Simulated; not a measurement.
# NaH: a jump into a vacancy on the H sites, part 2 of 4

Aim: for NaH, find the energy that an atom of H needs to jump into a neighbouring vacancy.

DFT PBE, scalar-relativistic, plane waves, PAW. Earlier steps stand in the parts before.

**4. The atom set half-way, relaxed in that symmetry**

input.yaml reads:

```yaml
crystal:
  lattice:
    - [-4.832080635, -4.832080635, 0.0]
    - [0.0, -4.832080635, 4.832080635]
    - [-4.832080635, 0.0, 4.832080635]
  atoms:
    - { symbol: Na, position: [0.5, 0.5, 0.0] }
    - { symbol: Na, position: [0.0, 0.5, 0.0] }
    - { symbol: Na, position: [0.5, 0.0, 0.0] }
    - { symbol: Na, position: [0.0, 0.0, 0.0] }
    - { symbol: Na, position: [0.5, 0.5, 0.5] }
    - { symbol: Na, position: [0.0, 0.5, 0.5] }
    - { symbol: Na, position: [0.5, 0.0, 0.5] }
    - { symbol: Na, position: [0.0, 0.0, 0.5] }
    - { symbol: H, position: [0.0, 0.25, 0.25] }
    - { symbol: H, position: [0.75, 0.75, 0.25] }
    - { symbol: H, position: [0.25, 0.75, 0.25] }
    - { symbol: H, position: [0.75, 0.25, 0.75] }
    - { symbol: H, position: [0.25, 0.25, 0.75] }
    - { symbol: H, position: [0.75, 0.75, 0.75] }
    - { symbol: H, position: [0.25, 0.75, 0.75] }
total_charge: 1
basis:
  ecutwfc: 420
kpoints:
  mp_grid: { grid: [4, 4, 4] }
hamiltonian:
  xc: pbe
scf:
  occupations: { method: gaussian, width: 0.05 }
output:
  forces: true
  stress: true
  eigenvalues: true
  write_density: true
  write_potential: true
  elf: true
  volumetric_format: npy
relax:
  adjacent_minimum: "off"
  f_tol: 0.02
  max_steps: 60
  escape_saddle: false
```

On the command line:

```sh
$ dft run input.yaml --threads 4 --pin off --max-ram 9216MiB --backend cpu --events-out ev --progress --plain --runs-dir out
```

The log of the run:

```text
Warning: output.stress: scf.convergence.dr2_threshold = 1e-7 eV (the SCF's general default) is looser than the 1.5e-9 eV advised for a printed stress (1e-10 eV for each atom of the cell: 15). What an SCF threshold leaves in a stress goes as its square root, and in the free energy as the threshold itself, and one threshold admits the most on a small cell: of the crystals measured, under no hybrid functional and no lock of the moments, on runs that ended without the residual-converged pass, on stresses that held no estimate of that error, the worst erred by over 100 MPa in a component at 1e-7 eV an atom and by under 5 at 1e-10. Every solve of this run answers to scf.convergence.dr2_threshold, and the tensor of one is reported: a single SCF on the reported geometry and on this run's grids (its basis.xc_grid and basis.ecutrho_ratio typed), with scf.convergence.dr2_threshold at 1.5e-9 eV or tighter, prints it and tightens no other solve. Else set scf.convergence.dr2_threshold to 1.5e-9 eV or tighter. The threshold is an SCF's pass mark: one that does not reach it within its budget of iterations ends unconverged, or closes short of it on a stop that the run arms, and scf.convergence.dr2_threshold's page says what that costs each kind of run
Warning: RAYON_NUM_THREADS=4 ignored (pool sized by the plan → 4); use --threads N
Engine: dft, x86_64-unknown-linux-gnu
Pseudopotentials: kind: paw
Pseudopotential: Na, paw, valence charge 9, recommended cutoff 420 eV (normal), Na.paw
Pseudopotential: H, paw, valence charge 1, recommended cutoff 420 eV (normal), H.paw
Functional definition: PBE
  parameter kappa = 0.804
  parameter beta = 0.06672455060314922
  exchange = pbe_x(kappa = kappa, mu = beta*pi^2/3)
  correlation = pbe_c(beta = beta)
Crystal: 15 atoms, lattice volume = 225.649 Å³
Basis set: ecut = 420 eV, 4477 PW (Γ), exchange–correlation on 96×96×96 points (8 copies of the dense FFT grid, shifted against one another)
Bands: 54, of which v1, the nominal top of the filled ones, is band 39 counted from 1 (38 counted from 0)
Symmetry: 8 space group operations
Space group: Immm (ITA 71), of the structure as read, at distance tolerance 6.1e-5 Å
k-points: 18 of 64
Non-local potential: Na, projectors of the file, l = 0: 3, l = 1: 2, l = 2: 1
Non-local potential: H, projectors of the file, l = 0: 2, l = 1: 1
PAW form: soft (Blöchl's): semilocal exchange-correlation on the pseudo side does not see the compensation charge
PAW one-centre angular grid: Na, 110 points (default); XC on 64 Gauss nodes
PAW one-centre angular grid: H, 110 points (default); XC on 64 Gauss nodes
Initial density: superposition of atomic densities (neutral atoms scaled as one to the charged cell's electrons: chi_scale 0, normalization atom), corrected by the library's trained network
Initial wavefunctions: pseudopotential atomic-orbital guess
Functional: x = pbe(κ = 0.804, μ = 0.2195149727645171), c = pbe(β = 0.06672455060314922)
SCF iter   1: F=—  HF=-12007.201016 eV  |F-HF|=—  |Δ(HF+E_count)|=         —  Δρ=3.07e-2  dr2=1.67e0  ethr=1.77e-3  ⟨swp⟩=6.6  Hψ=3931  notcnv=0  defer=52
preconditioner: auto → Resta (q_TF=auto, 2.286 Å⁻¹)  ε∞=2.5  [insulator: Δε(μ)=2.043 eV  Ē_g=7.507 eV  σ=0.050 eV  W_gap=1.00  n_scr=58 (ndim 8)  ℏωp=9.2 eV  f_vac=0.000  D(μ)=0.00/eV (n_scr^D=0)  ε∞_Penn≈2.5]
SCF iter   2: F=—  HF=-12006.483092 eV  |F-HF|=—  |Δ(HF+E_count)|=   7.18e-1  Δρ=9.80e-3  dr2=3.29e-1  ethr=1.77e-3  ⟨swp⟩=2.0  Hψ=1831  notcnv=0  defer=130
SCF iter   3: F=—  HF=-12006.365613 eV  |F-HF|=—  |Δ(HF+E_count)|=   1.17e-1  Δρ=2.90e-3  dr2=4.38e-2  ethr=4.22e-4  ⟨swp⟩=3.1  Hψ=1539  notcnv=0  defer=131
SCF iter   4: F=—  HF=-12006.361205 eV  |F-HF|=—  |Δ(HF+E_count)|=   4.41e-3  Δρ=6.17e-4  dr2=1.35e-3  ethr=5.61e-5  ⟨swp⟩=2.1  Hψ=1538  notcnv=0  defer=131
SCF iter   5: F=—  HF=-12006.361972 eV  |F-HF|=—  |Δ(HF+E_count)|=   7.67e-4  Δρ=1.10e-4  dr2=3.72e-5  ethr=1.73e-6  ⟨swp⟩=2.0  Hψ=1577  notcnv=0  defer=131
SCF iter   6: F=-12006.362007 eV  HF=-12006.362008 eV  |F-HF|=1.46e-6  |Δ(HF+E_count)|=   3.62e-5  Δρ=4.88e-5  dr2=2.85e-6  ethr=1.28e-8  ⟨swp⟩=17.9  Hψ=9440  notcnv=0
SCF 1 converged in 6 iterations: F = -12006.362007 eV  dr2 = 2.85e-6
relax step   1: F+E_penalty+E_count = -12006.36200665 eV  Δ(F+E_penalty+E_count) = +0.000e0 eV  max|allowed force component| = 1.499e0 eV/Å  Δτ_max = 0.0000 Å  (6 SCF iters, dr2 threshold 1.00e-5 eV, accepted)
Initial density: handed on by an earlier stage of this run
Initial wavefunctions: those handed on with the density
iter 1 solved again at ethr=1.98e-4 eV; its pass at ethr=3.10e-3 eV (dr2=1.54e-1 eV) is discarded
SCF iter   1: F=—  HF=-12007.166349 eV  |F-HF|=—  |Δ(HF+E_count)|=         —  Δρ=9.84e-3  dr2=1.58e-1  ethr=1.98e-4  ⟨swp⟩=1.0  Hψ=3722  notcnv=0  defer=126
preconditioner: auto → Resta (q_TF=auto, 2.286 Å⁻¹)  ε∞=2.4  [insulator: Δε(μ)=2.750 eV  Ē_g=7.792 eV  σ=0.050 eV  W_gap=1.00  n_scr=58 (ndim 8)  ℏωp=9.2 eV  f_vac=0.100  D(μ)=0.00/eV (n_scr^D=0)  ε∞_Penn≈2.4]
SCF iter   2: F=—  HF=-12007.136577 eV  |F-HF|=—  |Δ(HF+E_count)|=   2.98e-2  Δρ=4.88e-3  dr2=3.84e-2  ethr=1.98e-4  ⟨swp⟩=2.0  Hψ=997  notcnv=0  defer=126
SCF iter   3: F=—  HF=-12007.131008 eV  |F-HF|=—  |Δ(HF+E_count)|=   5.57e-3  Δρ=4.12e-4  dr2=3.41e-4  ethr=4.93e-5  ⟨swp⟩=2.0  Hψ=1661  notcnv=0  defer=132
SCF iter   4: F=—  HF=-12007.131292 eV  |F-HF|=—  |Δ(HF+E_count)|=   2.84e-4  Δρ=1.24e-4  dr2=4.81e-5  ethr=4.37e-7  ⟨swp⟩=2.0  Hψ=1700  notcnv=0  defer=141
SCF iter   5: F=-12007.131363 eV  HF=-12007.131361 eV  |F-HF|=2.58e-6  |Δ(HF+E_count)|=   6.90e-5  Δρ=4.58e-5  dr2=5.61e-6  ethr=6.16e-8  ⟨swp⟩=15.2  Hψ=8639  notcnv=0
SCF 2 converged in 5 iterations: F = -12007.131363 eV  dr2 = 5.61e-6
relax step   2: F+E_penalty+E_count = -12007.13136329 eV  Δ(F+E_penalty+E_count) = -7.694e-1 eV  max|allowed force component| = 3.903e-1 eV/Å  Δτ_max = 0.1939 Å  (5 SCF iters, dr2 threshold 1.00e-4 eV, accepted)
SCF iter   1: F=—  HF=-12007.340290 eV  |F-HF|=—  |Δ(HF+E_count)|=         —  Δρ=6.90e-3  dr2=1.29e-1  ethr=1.01e-3  ⟨swp⟩=4.0  Hψ=2087  notcnv=0  defer=135
preconditioner: auto → Resta (q_TF=auto, 2.286 Å⁻¹)  ε∞=2.4  [insulator: Δε(μ)=2.863 eV  Ē_g=7.783 eV  σ=0.050 eV  W_gap=1.00  n_scr=58 (ndim 8)  ℏωp=9.2 eV  f_vac=0.089  D(μ)=0.00/eV (n_scr^D=0)  ε∞_Penn≈2.4]
SCF iter   2: F=—  HF=-12007.309761 eV  |F-HF|=—  |Δ(HF+E_count)|=   3.05e-2  Δρ=3.45e-3  dr2=3.19e-2  ethr=1.65e-4  ⟨swp⟩=2.0  Hψ=1239  notcnv=0  defer=135
SCF iter   3: F=—  HF=-12007.300101 eV  |F-HF|=—  |Δ(HF+E_count)|=   9.66e-3  Δρ=2.36e-4  dr2=1.69e-4  ethr=4.09e-5  ⟨swp⟩=2.0  Hψ=1095  notcnv=0  defer=135
SCF iter   4: F=—  HF=-12007.300114 eV  |F-HF|=—  |Δ(HF+E_count)|=   1.28e-5  Δρ=8.98e-5  dr2=1.30e-5  ethr=2.17e-7  ⟨swp⟩=2.0  Hψ=1395  notcnv=0  defer=135
SCF iter   5: F=-12007.300125 eV  HF=-12007.300124 eV  |F-HF|=7.79e-7  |Δ(HF+E_count)|=   1.00e-5  Δρ=2.88e-5  dr2=1.68e-6  ethr=1.22e-8  ⟨swp⟩=14.7  Hψ=7861  notcnv=0
SCF 3 converged in 5 iterations: F = -12007.300125 eV  dr2 = 1.68e-6
relax step   3: F+E_penalty+E_count = -12007.30012509 eV  Δ(F+E_penalty+E_count) = -1.688e-1 eV  max|allowed force component| = 1.242e-1 eV/Å  Δτ_max = 0.1243 Å  (5 SCF iters, dr2 threshold 9.52e-6 eV, accepted)
SCF iter   1: F=—  HF=-12007.331311 eV  |F-HF|=—  |Δ(HF+E_count)|=         —  Δρ=3.22e-3  dr2=2.00e-2  ethr=3.87e-4  ⟨swp⟩=4.1  Hψ=2091  notcnv=0  defer=134
preconditioner: auto → Resta (q_TF=auto, 2.286 Å⁻¹)  ε∞=2.4  [insulator: Δε(μ)=2.887 eV  Ē_g=7.772 eV  σ=0.050 eV  W_gap=1.00  n_scr=58 (ndim 8)  ℏωp=9.2 eV  f_vac=0.081  D(μ)=0.00/eV (n_scr^D=0)  ε∞_Penn≈2.4]
SCF iter   2: F=—  HF=-12007.326177 eV  |F-HF|=—  |Δ(HF+E_count)|=   5.13e-3  Δρ=1.70e-3  dr2=5.64e-3  ethr=2.57e-5  ⟨swp⟩=1.0  Hψ=1134  notcnv=0  defer=134
SCF iter   3: F=—  HF=-12007.324347 eV  |F-HF|=—  |Δ(HF+E_count)|=   1.83e-3  Δρ=1.34e-4  dr2=3.28e-5  ethr=7.23e-6  ⟨swp⟩=2.0  Hψ=1288  notcnv=0  defer=134
SCF iter   4: F=—  HF=-12007.324295 eV  |F-HF|=—  |Δ(HF+E_count)|=   5.18e-5  Δρ=3.20e-5  dr2=2.87e-6  ethr=4.21e-8  ⟨swp⟩=2.0  Hψ=1396  notcnv=0  defer=134
SCF iter   5: F=-12007.324298 eV  HF=-12007.324298 eV  |F-HF|=2.29e-7  |Δ(HF+E_count)|=   3.03e-6  Δρ=1.02e-5  dr2=2.82e-7  ethr=1.34e-9  ⟨swp⟩=14.1  Hψ=7751  notcnv=0
SCF 4 converged in 5 iterations: F = -12007.324298 eV  dr2 = 2.82e-7
relax step   4: F+E_penalty+E_count = -12007.32429798 eV  Δ(F+E_penalty+E_count) = -2.417e-2 eV  max|allowed force component| = 1.437e-2 eV/Å  Δτ_max = 0.0707 Å  (5 SCF iters, dr2 threshold 1.05e-6 eV, accepted)
iter 1 solved again at ethr=3.49e-10 eV; its pass at ethr=3.10e-3 eV (dr2=2.72e-7 eV) is discarded
SCF iter   1: F=—  HF=-12007.324284 eV  |F-HF|=—  |Δ(HF+E_count)|=         —  Δρ=1.01e-5  dr2=2.72e-7  ethr=3.49e-10  ⟨swp⟩=1.0  Hψ=2412  notcnv=0
preconditioner: auto → Resta (q_TF=auto, 2.286 Å⁻¹)  ε∞=2.4  [insulator: Δε(μ)=2.941 eV  Ē_g=7.782 eV  σ=0.050 eV  W_gap=1.00  n_scr=58 (ndim 8)  ℏωp=9.2 eV  f_vac=0.082  D(μ)=0.00/eV (n_scr^D=0)  ε∞_Penn≈2.4]
SCF iter   2: F=—  HF=-12007.324298 eV  |F-HF|=—  |Δ(HF+E_count)|=   1.36e-5  Δρ=4.95e-6  dr2=1.16e-7  ethr=3.49e-10  ⟨swp⟩=2.0  Hψ=1540  notcnv=0
SCF iter   3: F=-12007.324298 eV  HF=-12007.324298 eV  |F-HF|=2.30e-8  |Δ(HF+E_count)|=   1.63e-7  Δρ=1.91e-6  dr2=1.71e-8  ethr=1.28e-10  ⟨swp⟩=8.0  Hψ=5219  notcnv=0
SCF 5 converged in 3 iterations: F = -12007.324298 eV  dr2 = 1.71e-8
relax step   5: F+E_penalty+E_count = -12007.32429809 eV  Δ(F+E_penalty+E_count) = -1.026e-7 eV  max|allowed force component| = 1.432e-2 eV/Å  Δτ_max = 0.0000 Å  (3 SCF iters, accepted)
SCF converged after 3 iterations
Free energy (F): -12007.324298 eV
Harris-Foulkes:  -12007.324298 eV  (|F-HF|=2.30e-8)
Internal energy: -12007.324298 eV  (E = F + TS)
E sigma→0 (E₀):  -12007.324298 eV
Fermi energy:    2.580869 eV
--- Per-component energies (eV) ---
  E_band       = -1810.978286
  E_kinetic    = 1055.733880
  E_local      = -10772.776071  (includes V_loc(G=0)·N_el)
  E_nonlocal   = 930.252331
  E_hartree    = 3887.166958
  E_xc         = -370.553132
  E_vxc        = -476.468341  (∫ρ·V_xc dr)
  E_paw        = -2107.979877  (= ΣΔE_a)
  E_vpaw       = -322.041735  (= ΣTr[D̂ρ^β])
  E_aug_tail   = -0.008303  (compensation charges beyond the density's cutoff)
  E_ewald      = -4629.160086
  E_smearing   = -0.000000  (= −TS)
  E_closure    = -0.000000  (closes the sum)
  E_deformation_potential = 9.165031  (in the stress; not in F)
  Σ components = -12007.324298   (vs F -12007.324298, Δ=0.00e0)
--- Forces (eV/Å), atoms counted from 1 ---
  atom   1  Na     0.00157699    -0.00157699     0.00000000
  atom   2  Na     0.01432321    -0.01432321     0.00000000
  atom   3  Na     0.00298955     0.00298955    -0.00601017
  atom   4  Na    -0.00298955    -0.00298955    -0.00601017
  atom   5  Na    -0.00298955    -0.00298955     0.00601017
  atom   6  Na     0.00298955     0.00298955     0.00601017
  atom   7  Na    -0.00157699     0.00157699     0.00000000
  atom   8  Na    -0.01432321     0.01432321     0.00000000
  atom   9  H     -0.00000000    -0.00000000     0.00000000
  atom  10  H     -0.00035548     0.00035548    -0.00610066
  atom  11  H      0.00035548    -0.00035548     0.00610066
  atom  12  H      0.00035548    -0.00035548    -0.00610066
  atom  13  H     -0.00035548     0.00035548     0.00610066
  atom  14  H     -0.00157689    -0.00157689     0.00000000
  atom  15  H      0.00157689     0.00157689     0.00000000
  max |Σ_I F_I| component: 1.95e-18 eV/Å
--- Stress (GPa, compression-positive) ---
        4.419305      -1.520299       0.000000
       -1.520299       4.419305       0.000000
        0.000000      -0.000000       3.175916
  P = ⅓ Tr σ = 4.0048 GPa (40.048 kbar)
--- Band table (eV; the first three rows and the last of 18) ---
  k-point 0: bands = ["-49.4395", "-49.4340", "-49.3286", "-49.3265", "-49.3259", "-49.3238", "-49.1494", "-49.1384", "-21.4557", "-21.3975", "-21.3804", "-21.3709", "-21.3462", "-21.3232", "-21.2836", "-21.2808", "-21.2778", "-21.2767", "-21.2573", "-21.2566", "-21.2549", "-21.2493", "-21.2189", "-21.2139", "-21.2099", "-21.2047", "-21.1200", "-21.0919", "-21.0829", "-21.0769", "-21.0723", "-20.9959", "-2.4715", "0.1252", "0.1426", "0.1499", "0.2185", "0.6742", "0.8381", "4.7821", "4.8452", "4.8829", "4.8960", "5.5103", "5.5654", "5.6946", "5.7758", "9.1572", "10.7832", "10.7903", "11.0870", "11.1642", "11.4077", "11.6867"]
  k-point 1: bands = ["-49.4394", "-49.4341", "-49.3283", "-49.3268", "-49.3255", "-49.3241", "-49.1493", "-49.1385", "-21.4507", "-21.3952", "-21.3801", "-21.3750", "-21.3406", "-21.3195", "-21.2834", "-21.2790", "-21.2784", "-21.2770", "-21.2588", "-21.2533", "-21.2507", "-21.2505", "-21.2258", "-21.2205", "-21.2090", "-21.2053", "-21.1173", "-21.0928", "-21.0846", "-21.0774", "-21.0731", "-21.0008", "-2.2185", "-0.4058", "0.0394", "0.0989", "0.3177", "0.4704", "0.8696", "4.5859", "4.6178", "5.2994", "5.4782", "5.7278", "5.9086", "6.6047", "6.8875", "8.5722", "9.2953", "9.4217", "9.7167", "10.3060", "10.9782", "11.4266"]
  k-point 2: bands = ["-49.4392", "-49.4342", "-49.3276", "-49.3276", "-49.3248", "-49.3248", "-49.1492", "-49.1386", "-21.4449", "-21.3926", "-21.3801", "-21.3799", "-21.3328", "-21.3176", "-21.2826", "-21.2791", "-21.2775", "-21.2774", "-21.2595", "-21.2580", "-21.2403", "-21.2395", "-21.2362", "-21.2356", "-21.2072", "-21.2069", "-21.1143", "-21.0936", "-21.0863", "-21.0778", "-21.0738", "-21.0061", "-1.6804", "-1.2162", "0.0737", "0.0824", "0.1590", "0.5067", "0.8047", "4.3081", "4.7616", "5.9283", "6.1996", "6.3134", "6.3661", "7.0751", "8.0990", "8.1109", "8.5742", "8.6839", "9.2048", "9.3371", "9.5208", "10.0762"]
  k-point 17: bands = ["-49.4392", "-49.4342", "-49.3271", "-49.3270", "-49.3254", "-49.3253", "-49.1492", "-49.1386", "-21.4447", "-21.3900", "-21.3794", "-21.3783", "-21.3322", "-21.3165", "-21.2843", "-21.2821", "-21.2765", "-21.2737", "-21.2463", "-21.2432", "-21.2427", "-21.2394", "-21.2370", "-21.2348", "-21.2227", "-21.2210", "-21.1140", "-21.0958", "-21.0858", "-21.0795", "-21.0738", "-21.0061", "-1.1209", "-1.0409", "-0.7517", "-0.5843", "0.3768", "0.6965", "0.7981", "4.1316", "5.9720", "6.3010", "6.4558", "6.8077", "6.8105", "7.4326", "7.4691", "7.4885", "8.1661", "8.1910", "9.2319", "10.2536", "10.2638", "10.2819"]
--- Relaxed structure (5 steps of the walk, 5 accepted, 0 SCFs on fresh bases) ---
  F+E_penalty+E_count = -12007.32429809 eV   max|allowed force component| = 1.432e-2 eV/Å
  atoms:
    - { symbol: Na, position: [0.5, 0.529292193424036, -0.02929219342403605] }
    - { symbol: Na, position: [5.551115123125783e-17, 0.5420394318160111, -0.042039431816011164] }
    - { symbol: Na, position: [0.47991652951271185, 0.0063551137084198435, 0.0063551137084198435] }
    - { symbol: Na, position: [0.0073732430704483865, 0.006355113708419846, 0.006355113708419846] }
    - { symbol: Na, position: [0.5200834704872881, 0.4936448862915801, 0.4936448862915801] }
    - { symbol: Na, position: [-0.007373243070448399, 0.4936448862915801, 0.4936448862915801] }
    - { symbol: Na, position: [0.5, -0.02929219342403605, 0.529292193424036] }
    - { symbol: Na, position: [5.551115123125783e-17, -0.042039431816011164, 0.5420394318160111] }
    - { symbol: H, position: [0.0, 0.25, 0.25] }
    - { symbol: H, position: [0.727249437349255, 0.7912566324621344, 0.2542444928393557] }
    - { symbol: H, position: [0.27275056265074504, 0.7087433675378656, 0.24575550716064437] }
    - { symbol: H, position: [0.727249437349255, 0.2542444928393557, 0.7912566324621344] }
    - { symbol: H, position: [0.27275056265074504, 0.24575550716064437, 0.7087433675378656] }
    - { symbol: H, position: [0.7490847998321827, 0.7499999999999999, 0.7499999999999999] }
    - { symbol: H, position: [0.25091520016781754, 0.7499999999999999, 0.7499999999999999] }
```

It took 12 s on 4 threads of Intel Xeon Platinum 8375C at 2.90GHz (Ice Lake), shared host; peak memory 0.72 GiB.

Step by step:

```
step  energy from step 1 (eV/cell)  largest force component (eV/Å)
   1                        0.0000                          1.4993
   2                       -0.7694                          0.3903
   3                       -0.9381                          0.1242
   4                       -0.9623                          0.0144
   5                       -0.9623                          0.0143
```

Step 1 is the start.

Axes a, b and c in the maps are those of this run's conventional cell (a, b, c = 6.834, 6.834, 9.664 Å).

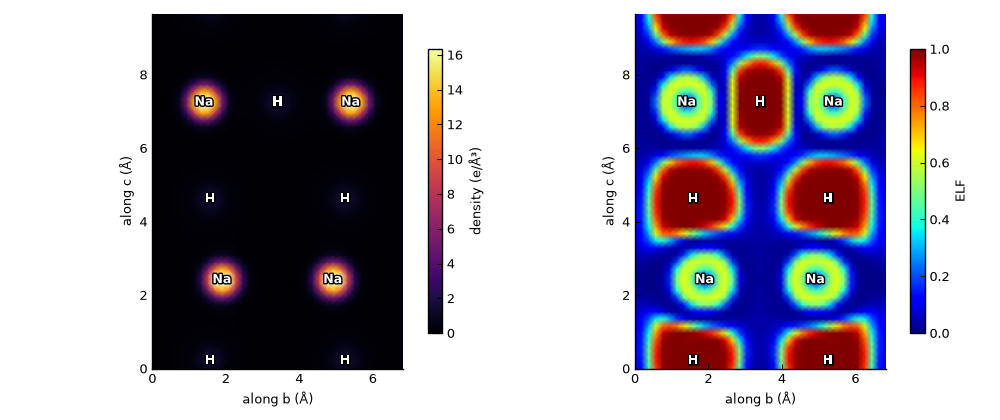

Density (left) and ELF (right) in a lattice plane of the grid's cell (edges 6.83 and 9.66 Å, at 0.250 of the third edge), which holds Na and H. Only atoms in the plane are labelled; the density scale stops at 16.34 e/Å³. Both are smooth fields of the valence electrons: close to the nuclei they are not physical.

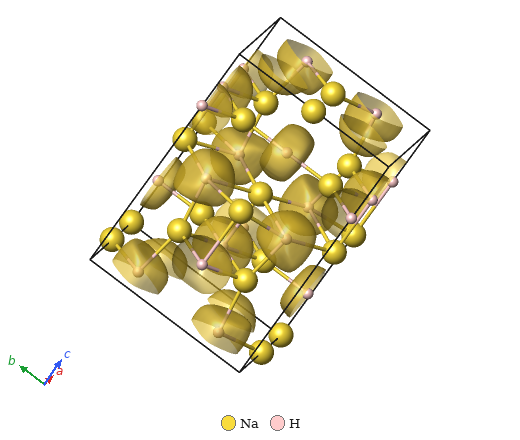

Surface of ELF = 0.85, drawn in one cell.

The highest ELF values outside the cores: 1.00 at H.

[end of part 2 of 4]
